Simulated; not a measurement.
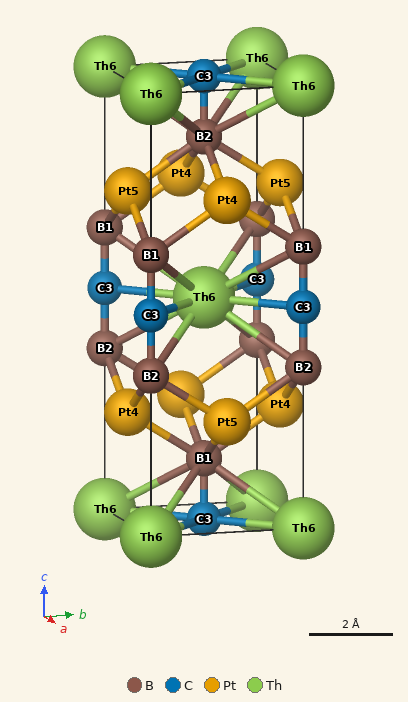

The structure as given in the input (ball-and-stick view of the cell 2 times as large as that of the calculation, set on its symmetry axes, seen slightly off an axis; atoms are numbered from 1 in the order of the input).

**Geometry relaxation of ThPt$_{2}$B$_{2}$C**

System: ThPt$_{2}$B$_{2}$C (I4/mmm, 6 atoms in the cell).
Method: DFT PBE, scalar-relativistic, plane waves, PAW, no spin polarisation.

The structure derives from a Materials Project entry. It belongs to a series of runs on one base structure; here: volume 13.406 Å³/atom. Figures and captions count atoms from 1; the log counts them from 0 in places.

The program's output
```
basis.fft_grid_basis auto: the FFT boxes are laid along the combinations [[1, 0, 1], [0, 1, 1], [0, 0, 1]] of the cell's own vectors, 3.846, 3.846 and 6.080 Å long. The dense box has 27×27×45 points. Along the cell's own vectors, as sized, it would have 45×45×45, 2.78 times as many. Of the 16 symmetry operations that the crystal satisfies within crystal.symmetry.tolerance (time reversal apart; of a slab, those that keep its plane) the dense box along the cell's own vectors carries 16, and the one as laid loses 12 of those. basis.fft_grid_basis: typed keeps the cell's own vectors: state it where this run's energies or levels are differenced outside the engine with another run's, or held beside a run that keeps those vectors.
Engine: dft, aarch64-unknown-linux-gnu
Pseudopotentials: kind: paw
Pseudopotential: B, paw, valence charge 3, recommended cutoff 420 eV (normal), B.paw
Pseudopotential: C, paw, valence charge 4, recommended cutoff 420 eV (normal), C.paw
Pseudopotential: Pt, paw, valence charge 18, recommended cutoff 420 eV (normal), Pt.paw
Pseudopotential: Th, paw, valence charge 12, recommended cutoff 420 eV (normal), Th.paw
Functional definition: PBE
  parameter kappa = 0.804
  parameter beta = 0.06672455060314922
  exchange = pbe_x(kappa = kappa, mu = beta*pi^2/3)
  correlation = pbe_c(beta = beta)
Crystal: 6 atoms, lattice volume = 80.437 Å³
Basis set: ecut = 420 eV, 1599 PW (Γ), FFT grids on a1+a3, a2+a3, a3, exchange–correlation on 54×54×90 points (8 copies of the dense FFT grid, shifted against one another)
Bands: 35, of which v1, the nominal top of the filled ones, is band 29 counted from 1 (28 counted from 0)
Symmetry: 16 space group operations
Space group: I4/mmm (ITA 139), of the structure as read, at distance tolerance 4.3e-5 Å
k-points: 30 of 216
Non-local potential: B, projectors of the file, l = 0: 2, l = 1: 2, l = 2: 1
Non-local potential: C, projectors of the file, l = 0: 2, l = 1: 2, l = 2: 1
Non-local potential: Pt, projectors of the file, l = 0: 3, l = 1: 2, l = 2: 2, l = 3: 1
Non-local potential: Th, projectors of the file, l = 0: 3, l = 1: 2, l = 2: 2, l = 3: 3
PAW form: soft (Blöchl's): semilocal exchange-correlation on the pseudo side does not see the compensation charge
PAW one-centre angular grid: B, 110 points (default); XC on 64 Gauss nodes
PAW one-centre angular grid: C, 110 points (default); XC on 64 Gauss nodes
PAW one-centre angular grid: Pt, 590 points (default); XC on 64 Gauss nodes
PAW one-centre angular grid: Th, 590 points (default); XC on 64 Gauss nodes
Initial density: superposition of atomic densities (neutral atoms: chi_scale 0, normalization atom), corrected by the library's trained network
Initial wavefunctions: pseudopotential atomic-orbital guess
Functional: x = pbe(κ = 0.804, μ = 0.2195149727645171), c = pbe(β = 0.06672455060314922)
SCF iter   1: F=—  HF=-38846.307476 eV  |F-HF|=—  |Δ(HF+E_count)|=         —  Δρ=5.26e-3  dr2=1.96e-2  ethr=1.77e-3  ⟨swp⟩=5.0  Hψ=3850  notcnv=0
preconditioner: auto → Kerker (q_TF=auto, 2.584 Å⁻¹)  [metal: Δε(μ)=0.015 eV  Ē_g=8.690 eV  σ=0.050 eV  W_gap=0.17  n_scr=32 (ndim 8)  ℏωp=26.2 eV  f_vac=0.000  D(μ)=3.08/eV (n_scr^D=32)]
SCF iter   2: F=—  HF=-38846.307259 eV  |F-HF|=—  |Δ(HF+E_count)|=   2.16e-4  Δρ=2.78e-3  dr2=5.39e-3  ethr=3.38e-5  ⟨swp⟩=2.0  Hψ=1687  notcnv=0  defer=19
SCF iter   3: F=—  HF=-38846.307096 eV  |F-HF|=—  |Δ(HF+E_count)|=   1.63e-4  Δρ=4.16e-4  dr2=2.46e-4  ethr=9.29e-6  ⟨swp⟩=2.0  Hψ=1475  notcnv=0  defer=20
SCF iter   4: F=—  HF=-38846.307070 eV  |F-HF|=—  |Δ(HF+E_count)|=   2.62e-5  Δρ=2.09e-4  dr2=2.95e-5  ethr=4.24e-7  ⟨swp⟩=2.1  Hψ=1401  notcnv=0  defer=20
SCF iter   5: F=—  HF=-38846.307068 eV  |F-HF|=—  |Δ(HF+E_count)|=   1.75e-6  Δρ=9.91e-5  dr2=1.76e-5  ethr=5.09e-8  ⟨swp⟩=2.0  Hψ=1480  notcnv=0  defer=21
SCF iter   6: F=—  HF=-38846.307067 eV  |F-HF|=—  |Δ(HF+E_count)|=   1.50e-6  Δρ=3.60e-5  dr2=2.49e-6  ethr=3.03e-8  ⟨swp⟩=1.0  Hψ=1010  notcnv=0  defer=20
SCF iter   7: F=—  HF=-38846.307067 eV  |F-HF|=—  |Δ(HF+E_count)|=   2.70e-7  Δρ=7.60e-6  dr2=1.22e-7  ethr=4.29e-9  ⟨swp⟩=2.1  Hψ=1243  notcnv=0  defer=20
SCF iter   8: F=-38846.307067 eV  HF=-38846.307067 eV  |F-HF|=6.98e-10  |Δ(HF+E_count)|=   1.40e-8  Δρ=1.56e-6  dr2=2.15e-9  ethr=1.72e-10  ⟨swp⟩=9.0  Hψ=4140  notcnv=0
SCF 1 converged in 8 iterations: F = -38846.307067 eV  dr2 = 2.15e-9
  greatest PAW one-centre occupation: 1.000 electrons in one spin orbital (limit 2), on the Pt atom at site 4 (counted from 0), in its partial waves of l = 0
relax step   1: F+E_penalty+E_count = -38846.30706668 eV  Δ(F+E_penalty+E_count) = +0.000e0 eV  max|allowed force component| = 2.120e-1 eV/Å  Δτ_max = 0.0000 Å  P = +0.295 GPa  Ω = 80.437 Å³  fix = [volume]  reactions: volume +0.295 GPa  (8 SCF iters, dr2 threshold 1.00e-7 eV, accepted)
Initial density: handed on by an earlier stage of this run
Initial wavefunctions: those handed on with the density
iter 1 solved again at ethr=9.03e-7 eV; its pass at ethr=3.10e-3 eV (dr2=5.24e-4 eV) is discarded
SCF iter   1: F=—  HF=-38846.308355 eV  |F-HF|=—  |Δ(HF+E_count)|=         —  Δρ=7.67e-4  dr2=4.98e-4  ethr=9.03e-7  ⟨swp⟩=1.3  Hψ=4245  notcnv=0
preconditioner: auto → Kerker (q_TF=auto, 2.584 Å⁻¹)  [metal: Δε(μ)=0.025 eV  Ē_g=8.732 eV  σ=0.050 eV  W_gap=0.27  n_scr=32 (ndim 8)  ℏωp=26.2 eV  f_vac=0.000  D(μ)=2.92/eV (n_scr^D=24)]
SCF iter   2: F=—  HF=-38846.308257 eV  |F-HF|=—  |Δ(HF+E_count)|=   9.82e-5  Δρ=3.23e-4  dr2=6.18e-5  ethr=8.58e-7  ⟨swp⟩=2.0  Hψ=1549  notcnv=0
SCF iter   3: F=—  HF=-38846.308242 eV  |F-HF|=—  |Δ(HF+E_count)|=   1.56e-5  Δρ=9.88e-5  dr2=5.48e-6  ethr=1.07e-7  ⟨swp⟩=2.0  Hψ=1556  notcnv=0
SCF iter   4: F=—  HF=-38846.308241 eV  |F-HF|=—  |Δ(HF+E_count)|=   1.14e-6  Δρ=3.21e-5  dr2=8.69e-7  ethr=1.03e-9  ⟨swp⟩=6.7  Hψ=4589  notcnv=0
SCF iter   5: F=-38846.308240 eV  HF=-38846.308240 eV  |F-HF|=3.43e-9  |Δ(HF+E_count)|=   1.81e-7  Δρ=6.08e-6  dr2=2.34e-8  ethr=1.03e-9  ⟨swp⟩=4.0  Hψ=3311  notcnv=0
SCF 2 converged in 5 iterations: F = -38846.308240 eV  dr2 = 2.34e-8
relax step   2: F+E_penalty+E_count = -38846.30824035 eV  Δ(F+E_penalty+E_count) = -1.174e-3 eV  max|allowed force component| = 1.073e-1 eV/Å  Δτ_max = 0.0041 Å  P = +0.229 GPa  Ω = 80.437 Å³  energy of the carried Pulay correction = +1.051e-16 eV  fix = [volume]  reactions: volume +0.229 GPa  (5 SCF iters, dr2 threshold 6.00e-7 eV, accepted)
iter 1 solved again at ethr=6.30e-7 eV; its pass at ethr=3.10e-3 eV (dr2=3.65e-4 eV) is discarded
SCF iter   1: F=—  HF=-38846.308746 eV  |F-HF|=—  |Δ(HF+E_count)|=         —  Δρ=6.79e-4  dr2=3.72e-4  ethr=6.30e-7  ⟨swp⟩=1.8  Hψ=4337  notcnv=0
preconditioner: auto → Kerker (q_TF=auto, 2.584 Å⁻¹)  [metal: Δε(μ)=0.020 eV  Ē_g=8.735 eV  σ=0.050 eV  W_gap=0.22  n_scr=32 (ndim 8)  ℏωp=26.2 eV  f_vac=0.000  D(μ)=2.90/eV (n_scr^D=24)]
SCF iter   2: F=—  HF=-38846.308666 eV  |F-HF|=—  |Δ(HF+E_count)|=   7.91e-5  Δρ=3.15e-4  dr2=6.04e-5  ethr=6.30e-7  ⟨swp⟩=2.0  Hψ=1548  notcnv=0
SCF iter   3: F=—  HF=-38846.308649 eV  |F-HF|=—  |Δ(HF+E_count)|=   1.79e-5  Δρ=7.62e-5  dr2=3.42e-6  ethr=1.04e-7  ⟨swp⟩=2.0  Hψ=1556  notcnv=0
SCF iter   4: F=-38846.308647 eV  HF=-38846.308648 eV  |F-HF|=2.93e-7  |Δ(HF+E_count)|=   1.09e-6  Δρ=1.80e-5  dr2=3.82e-7  ethr=1.03e-9  ⟨swp⟩=6.4  Hψ=4486  notcnv=0
SCF 3 converged in 4 iterations: F = -38846.308647 eV  dr2 = 3.82e-7
relax step   3: F+E_penalty+E_count = -38846.30864725 eV  Δ(F+E_penalty+E_count) = -4.069e-4 eV  max|allowed force component| = 6.808e-4 eV/Å  Δτ_max = 0.0034 Å  P = +0.156 GPa  Ω = 80.437 Å³  energy of the carried Pulay correction = +2.628e-17 eV  fix = [volume]  reactions: volume +0.156 GPa  (4 SCF iters, dr2 threshold 6.00e-7 eV, accepted)
Initial wavefunctions: pseudopotential atomic-orbital guess (no wavefunctions were taken with the density)
iter 1 solved again at ethr=5.53e-8 eV; its pass at ethr=3.10e-3 eV (dr2=3.21e-5 eV) is discarded
SCF iter   1: F=—  HF=-38846.308642 eV  |F-HF|=—  |Δ(HF+E_count)|=         —  Δρ=1.80e-5  dr2=3.88e-7  ethr=5.53e-8  ⟨swp⟩=4.2  Hψ=6995  notcnv=0
preconditioner: auto → Kerker (q_TF=auto, 2.584 Å⁻¹)  [metal: Δε(μ)=0.018 eV  Ē_g=8.738 eV  σ=0.050 eV  W_gap=0.19  n_scr=32 (ndim 8)  ℏωp=26.2 eV  f_vac=0.000  D(μ)=2.93/eV (n_scr^D=24)]
SCF iter   2: F=—  HF=-38846.308646 eV  |F-HF|=—  |Δ(HF+E_count)|=   4.07e-6  Δρ=6.49e-6  dr2=3.53e-8  ethr=6.69e-10  ⟨swp⟩=2.1  Hψ=1719  notcnv=0
SCF iter   3: F=—  HF=-38846.308646 eV  |F-HF|=—  |Δ(HF+E_count)|=   1.07e-9  Δρ=4.22e-6  dr2=1.60e-8  ethr=6.62e-12  ⟨swp⟩=7.6  Hψ=4726  notcnv=0
SCF iter   4: F=-38846.308646 eV  HF=-38846.308646 eV  |F-HF|=5.09e-11  |Δ(HF+E_count)|=   1.25e-9  Δρ=5.13e-7  dr2=2.29e-10  ethr=6.62e-12  ⟨swp⟩=3.0  Hψ=4259  notcnv=0
SCF 4 converged in 4 iterations: F = -38846.308646 eV  dr2 = 2.29e-10
relax step   4: F+E_penalty+E_count = -38846.30864578 eV  Δ(F+E_penalty+E_count) = +1.475e-6 eV  max|allowed force component| = 5.333e-4 eV/Å  Δτ_max = 0.0000 Å  P = +0.159 GPa  Ω = 80.437 Å³  fix = [volume]  reactions: volume +0.159 GPa  stress off target by 3.21e-2 GPa on what of the cell is left free  SCF on the basis re-selected at this cell (its energy is not comparable with the rows above)  (4 SCF iters)
```

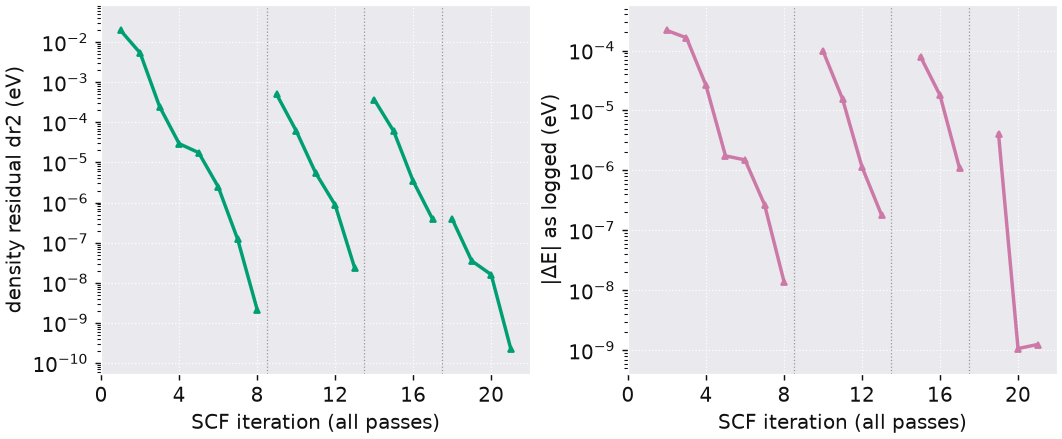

Convergence of the self-consistent field: density residual dr2 and size of the energy change against the SCF iteration. The dotted lines part the SCF passes of the relaxation: geometry steps, rejected trials and re-solves on a re-selected basis. The passes take 8, 5, 4 and 4 iterations.

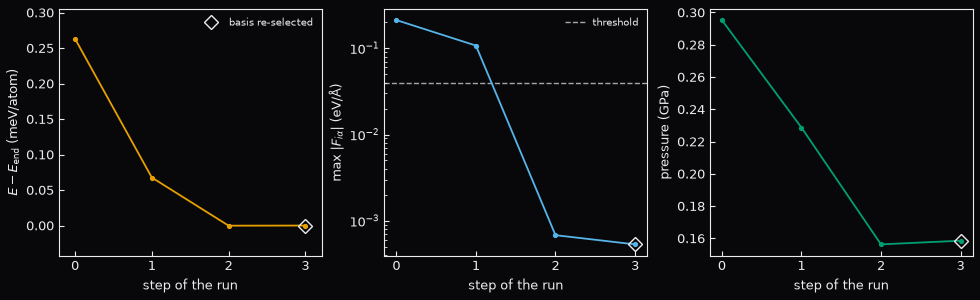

Progress of the relaxation, step by step (the first geometry is step 0 here and step 1 in the log). The energy falls by 0.3 meV per atom in 2 geometry steps. Largest force component: 0.21 eV/Å at the start, 0.00053 eV/Å at the end. The pressure goes from 0.30 to 0.16 GPa. The largest moves, 0.008 Å, are those of B1 and B2. Th and C and Pt stay in place. The cell stays as it was. Among the contacts that change: B1–C3 1.483 → 1.491 Å, B1–Pt4 2.286 → 2.282 Å. The space group stays I4/mmm (No. 139). A last SCF at the same geometry on a re-selected plane-wave basis shifts the energy by +0.0 meV per atom. (Atoms are counted from 1 in the order of the input.)

```
basis re-selected at this cell: Δ(F+E_penalty+E_count) = +1.475e-6 eV, ΔP = +0.002 GPa vs the last step (what re-selecting the basis moved, of the pressure what is left beyond the Pulay correction that the steps carried, after the strain that the cell walked since its last selection, with what the two solves' SCF thresholds leave and, on support functions, any second-order correction that the steps lacked; it is no measure of the basis error at this ecutwfc). This SCF's stress stands 3.21e-2 GPa from its target on what of the cell is left free (relax.cell.stress_tol is 4.00e-1 GPa) and its largest allowed force component is 5.33e-4 eV/Å (relax.f_tol is 4.00e-2 eV/Å): within both
SCF converged after 4 iterations
Free energy (F): -38846.308646 eV
Harris-Foulkes:  -38846.308646 eV  (|F-HF|=5.09e-11)
Internal energy: -38846.304988 eV  (E = F + TS)
E sigma→0 (E₀):  -38846.306817 eV
Entropy (-TS):   -0.003658 eV (-0.610 meV/atom)
Fermi energy:    18.129170 eV
--- Per-component energies (eV) ---
  E_band       = -345.089203
  E_kinetic    = 1688.522778
  E_local      = -4989.012490  (includes V_loc(G=0)·N_el)
  E_nonlocal   = 604.321184
  E_hartree    = 1954.402857
  E_xc         = -1027.513835
  E_vxc        = -922.857049  (∫ρ·V_xc dr)
  E_paw        = -31212.199249  (= ΣΔE_a)
  E_vpaw       = -634.869275  (= ΣTr[D̂ρ^β])
  E_aug_tail   = 0.000356  (compensation charges beyond the density's cutoff)
  E_ewald      = -5864.826589
  E_smearing   = -0.003658  (= −TS)
  E_closure    = 0.000000  (closes the sum)
  Σ components = -38846.308646   (vs F -38846.308646, Δ=0.00e0)
--- Forces (eV/Å), atoms counted from 1 ---
  atom   1  B      0.00000000     0.00000000     0.00053327
  atom   2  B      0.00000000    -0.00000000    -0.00053327
  atom   3  C     -0.00000000     0.00000000    -0.00000000
  atom   4  Pt    -0.00000000     0.00000000     0.00000000
  atom   5  Pt     0.00000000     0.00000000     0.00000000
  atom   6  Th     0.00000000     0.00000000     0.00000000
  max |Σ_I F_I| component: 5.20e-18 eV/Å
--- Stress (GPa, compression-positive) ---
        0.174611       0.000000       0.000000
        0.000000       0.174611      -0.000000
       -0.000000       0.000000       0.126472
  P = ⅓ Tr σ = 0.1586 GPa (1.586 kbar)
--- Band table (eV; the first three rows and the last of 30) ---
  k-point 0: bands = ["-81.1887", "-81.1589", "-35.5895", "-35.5895", "-35.3298", "-35.3095", "-35.3095", "-35.2680", "-21.3356", "0.5111", "0.8681", "0.8681", "4.5517", "8.0538", "8.6746", "11.2408", "11.5974", "12.0382", "12.0382", "13.6186", "14.6849", "14.6849", "14.7552", "15.9507", "15.9507", "16.5109", "16.7379", "16.7379", "16.7919", "18.0822", "18.1296", "20.3212", "20.5615", "20.6206", "20.8743"]
  k-point 1: bands = ["-81.1850", "-81.1626", "-35.5983", "-35.5138", "-35.3893", "-35.3220", "-35.3028", "-35.2756", "-21.3181", "0.4618", "0.5705", "0.6845", "5.3381", "8.6565", "8.7574", "11.3355", "11.4225", "12.1697", "12.4916", "13.5109", "13.5368", "14.0828", "14.8645", "15.1740", "15.4870", "15.5418", "16.0964", "16.8503", "18.1111", "18.1848", "18.4431", "20.5172", "20.5358", "20.6244", "20.7236"]
  k-point 2: bands = ["-81.1775", "-81.1700", "-35.6157", "-35.5468", "-35.3604", "-35.3063", "-35.2912", "-35.2891", "-21.2833", "0.1377", "0.3396", "0.6798", "5.4863", "8.8363", "9.9027", "11.2664", "11.5214", "12.4135", "13.0201", "13.3094", "13.4541", "13.6876", "13.7235", "15.0281", "15.5886", "15.7461", "16.0207", "16.0626", "16.9640", "18.6145", "19.5987", "20.0482", "20.0650", "20.4865", "20.6948"]
  k-point 29: bands = ["-81.1887", "-81.1589", "-35.5895", "-35.5895", "-35.3300", "-35.3095", "-35.3095", "-35.2680", "-21.3340", "0.3735", "0.8796", "0.8796", "4.8350", "7.4834", "9.7220", "10.7382", "11.5991", "11.9119", "11.9119", "13.9010", "13.9010", "14.1456", "15.0130", "15.1922", "16.2372", "16.2372", "16.5120", "18.0822", "18.5109", "18.8409", "18.8409", "19.5536", "20.5710", "20.6508", "21.0899"]
--- Relaxed structure (3 steps of the walk, 3 accepted, 1 SCFs on fresh bases) ---
  F+E_penalty+E_count = -38846.30864578 eV   max|allowed force component| = 5.333e-4 eV/Å   (the final SCF, on the basis selected at the relaxed cell)
  cell:  # Å, volume = 80.4373 Å³
    - [-1.9230540098440854, 1.9230540098440854, 5.437693565638342]
    - [1.9230540098440854, -1.9230540098440854, 5.437693565638342]
    - [1.9230540098440854, 1.9230540098440854, -5.437693565638342]
  atoms:
    - { symbol: B, position: [0.6370801623385876, 0.6370801623385876, 4.4523572502124126e-36] }
    - { symbol: B, position: [0.3629198376614124, 0.3629198376614124, 2.635350976618137e-36] }
    - { symbol: C, position: [0.5, 0.5, 2.0073044334913017e-35] }
    - { symbol: Pt, position: [0.24999999999999997, 0.75, 0.49999999999999994] }
    - { symbol: Pt, position: [0.75, 0.24999999999999997, 0.49999999999999994] }
    - { symbol: Th, position: [3.32286457184878e-20, 3.322864571848782e-20, 6.944216010215026e-36] }
```

Trajectory as extended XYZ (Å, eV, eV/Å), 4 frames, from step=1 to step=4
```
6
Lattice="-1.9230 1.9230 5.4381 1.9230 -1.9230 5.4381 1.9230 1.9230 -5.4381" Properties=species:S:1:pos:R:3:forces:R:3 step=1 energy=-38846.30707 pressure_GPa=0.30
B     0.0000    0.0000    6.9214    0.0000   0.0000   0.2120
B     0.0000    0.0000    3.9547    0.0000   0.0000  -0.2120
C     0.0000    0.0000    5.4381    0.0000   0.0000   0.0000
Pt    1.9230    0.0000    2.7190    0.0000   0.0000   0.0000
Pt    0.0000    1.9230    2.7190    0.0000   0.0000   0.0000
Th    0.0000    0.0000    0.0000    0.0000   0.0000   0.0000
6
Lattice="-1.9233 1.9233 5.4361 1.9233 -1.9233 5.4361 1.9233 1.9233 -5.4361" Properties=species:S:1:pos:R:3:forces:R:3 step=2 energy=-38846.30824 pressure_GPa=0.23
B     0.0000    0.0000    6.9230    0.0000   0.0000   0.1073
B     0.0000    0.0000    3.9491    0.0000   0.0000  -0.1073
C     0.0000    0.0000    5.4361    0.0000   0.0000   0.0000
Pt    1.9233    0.0000    2.7180    0.0000   0.0000   0.0000
Pt    0.0000    1.9233    2.7180    0.0000   0.0000   0.0000
Th    0.0000    0.0000    0.0000    0.0000   0.0000   0.0000
6
Lattice="-1.9231 1.9231 5.4377 1.9231 -1.9231 5.4377 1.9231 1.9231 -5.4377" Properties=species:S:1:pos:R:3:forces:R:3 step=3 energy=-38846.30865 pressure_GPa=0.16
B     0.0000    0.0000    6.9285    0.0000   0.0000   0.0007
B     0.0000    0.0000    3.9469    0.0000   0.0000  -0.0007
C     0.0000    0.0000    5.4377    0.0000   0.0000   0.0000
Pt    1.9231    0.0000    2.7188    0.0000   0.0000   0.0000
Pt    0.0000    1.9231    2.7188    0.0000   0.0000   0.0000
Th    0.0000    0.0000    0.0000    0.0000   0.0000   0.0000
6
Lattice="-1.9231 1.9231 5.4377 1.9231 -1.9231 5.4377 1.9231 1.9231 -5.4377" Properties=species:S:1:pos:R:3:forces:R:3 step=4 energy=-38846.30865 pressure_GPa=0.16
B     0.0000    0.0000    6.9285    0.0000   0.0000   0.0005
B     0.0000    0.0000    3.9469    0.0000   0.0000  -0.0005
C     0.0000    0.0000    5.4377    0.0000   0.0000   0.0000
Pt    1.9231    0.0000    2.7188    0.0000   0.0000   0.0000
Pt    0.0000    1.9231    2.7188    0.0000   0.0000   0.0000
Th    0.0000    0.0000    0.0000    0.0000   0.0000   0.0000
```

This output came from the following input.

The input
```yaml
crystal:
  lattice:
    - [-1.9229839345, 1.9229839345, 5.4380898822]
    - [1.9229839345, -1.9229839345, 5.4380898822]
    - [1.9229839345, 1.9229839345, -5.4380898822]
  atoms:
    - { symbol: B, position: [0.636385964, 0.636385964, 0.0] }
    - { symbol: B, position: [0.363614036, 0.363614036, 0.0] }
    - { symbol: C, position: [0.5, 0.5, 0.0] }
    - { symbol: Pt, position: [0.25, 0.75, 0.5] }
    - { symbol: Pt, position: [0.75, 0.25, 0.5] }
    - { symbol: Th, position: [0.0, 0.0, 0.0] }
basis:
  ecutwfc: 420
  ecutrho_ratio: 4
kpoints:
  mp_grid: { grid: [6, 6, 6] }
hamiltonian:
  xc: pbe
scf:
  occupations: { method: gaussian, width: 0.05 }
output:
  forces: true
  stress: true
  eigenvalues: true
relax:
  f_tol: 0.04
  max_steps: 40
  cell: { stress_tol: 0.4, fix: [volume] }
```

Launch command:
```bash
dft run input.yaml --threads 8 --pin off --max-ram 12288MiB --backend cpu --events-out ev --progress --plain --runs-dir out
```

Key numbers

```tsv
quantity	value
outcome	converged
space group (tolerance 0.01 Å)	I4/mmm (139)
electrons treated	58
free energy	−38846.3086 eV
Fermi energy	18.129 eV
gap on the k-point mesh	none (metallic)
pressure	0.16 GPa
final volume	80.44 Å³
largest force (length of the vector) at the end	0.001 eV/Å
final cell	a = 6.080 Å, b = 6.080 Å, c = 6.080 Å, α = 143.12°, β = 143.12°, γ = 53.14°
hardware	8 threads of Arm Neoverse V2, 24 GiB of memory available, shared host
wall time	3 s (CPU time 19 s)
peak memory	0.55 GiB
```

Remarks

Spin–orbit coupling is left out, which matters for Pt and Th.
